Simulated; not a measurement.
# PbS (Galena, Fm-3m): stress along the axis against strain, fitted and tested on a withheld row

The database entry behind the starting cell differs from later determinations by our own check (about 0.1 % short), so it need not match the best structure at ambient conditions.

System: PbS (Galena, Fm-3m), 1 S and 1 Pb in the cell. From the study “PbS (Galena, Fm-3m): modes against uniaxial strain along [110]”.

Method: DFT PBE, scalar-relativistic, plane waves, PAW; PAW set soft_1. Settings shared by all rows: cutoff 420 eV. Spin-orbit coupling is left out, which can matter for the heavy elements here. Only the zone centre was solved, so an instability at another wavevector cannot show here.

Stress is positive in compression; energies are extrapolated to zero smearing, and E0 is that at rest; imaginary frequencies occur in the series; the edges not held and the atoms are relaxed in each cell.

Results; the value marked ? is withheld:

```csv
strain (%),stress along the axis (GPa)
-4,2.550
-3,1.900
-2,1.258
-1,0.625
0,?
1,-0.617
2,-1.225
3,-1.822
4,-2.411
```

Fit the rows given and predict the stress along the axis at strain = 0 %.

**Law.** Hooke's law makes the stress proportional to the strain at first, and higher-order elasticity bends the line, so a cubic is fitted; stress is positive in compression. In symbols, σ = c0 + c1 x + c2 x² + c3 x³, x in %, with stress along the axis in GPa.

**Fit.** Least squares on 8 rows gives c0 = -6.2791e-4, c1 = -0.62087, c2 = 0.0043837 and c3 = 4.7980e-5.

```csv
strain (%),computed,fit,computed − fit
-4,2.550,2.5499,0.0001
-3,1.900,1.9001,-0.0001
-2,1.258,1.2583,-0.0003
-1,0.625,0.6246,0.0004
1,-0.617,-0.6171,0.0001
2,-1.225,-1.2244,-0.0006
3,-1.822,-1.8225,0.0005
4,-2.411,-2.4109,-0.0001
```

The slope at zero strain gives a Young’s modulus of −100 c1 = 62.1 GPa along [110].

**Prediction.** At strain = 0 % the law predicts -0.0006 GPa. The computed value is -0.001 GPa, within one unit of its last digit of the prediction. The row lies between fitted rows, so this is an interpolation. The miss is of the size of the rounding of the printed values.

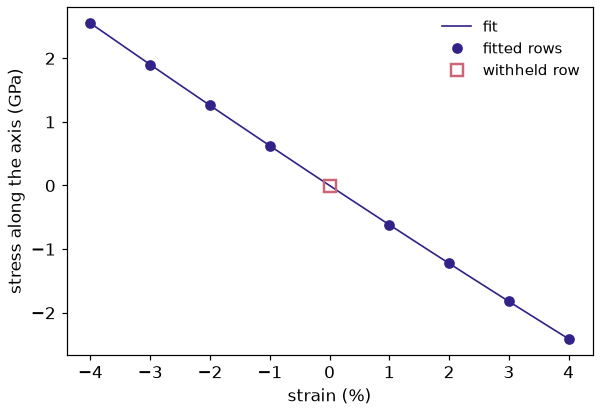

The rows, the fitted law and the withheld row.

Measured cost of this study's runs, whether or not they are used above (PBE, PbS, 2 atoms, cutoff 420 eV), all on 4 threads of Intel Xeon at 2.50GHz (Skylake/Cascade Lake), shared host:

| run | k-mesh | runs | wall time |
| --- | --- | --- | --- |
| cell relaxation | 10×10×10 | 1 | 7.2 s |
| cell relaxation | 16×16×16 | 9 | 8.8 to 80 s each |
| DFPT phonons | 16×16×16 | 9 | 2.5 to 3.2 min each |

[Logs are printed without paths, hosts, clocks, repeated set-up lines and the standing remarks that a program may print on its own settings, such as how far it seeks lower states.]

[Hosts, paths, dates, database ids (printed as entryN), source tags and the programs' standing remarks are cut or masked in the printed files.]
